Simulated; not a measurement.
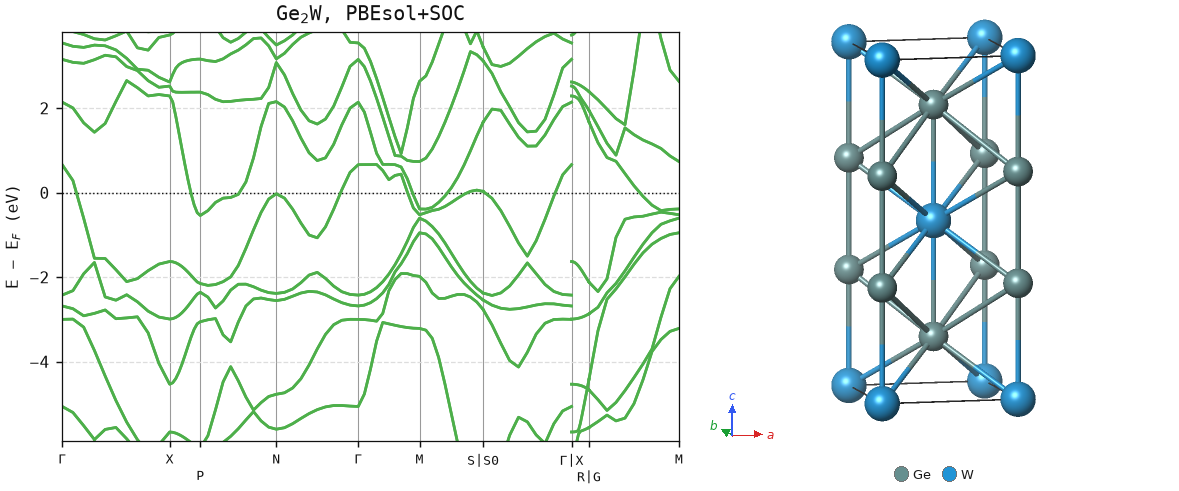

Band structure, beside the structure. Energies are counted from the Fermi level.

Calculation on Ge2W, space group I4/mmm, 3 atoms in the cell, Ge2W type.

DFT PBEsol, spin-orbit coupling, plane waves, PAW, 10×10×10 k mesh.

> Does this material conduct, going by its bands?

A metal: 4 spinor bands cross the Fermi level along this path (the two partners of a degenerate pair count as two).

> On which lines of the path do bands cross the Fermi level?

Bands cross the Fermi level on Γ–X, X–P, P–N, N–Γ, Γ–M, M–S, S0–Γ and G–M, and not on X–R.

Timing: the PBEsol single point with spin-orbit coupling behind this (3 atoms in its input) needed 2 min on 4 threads of AMD EPYC (Zen 3), with a peak memory of 1.4 GiB. The host was shared, and the program was a development build.
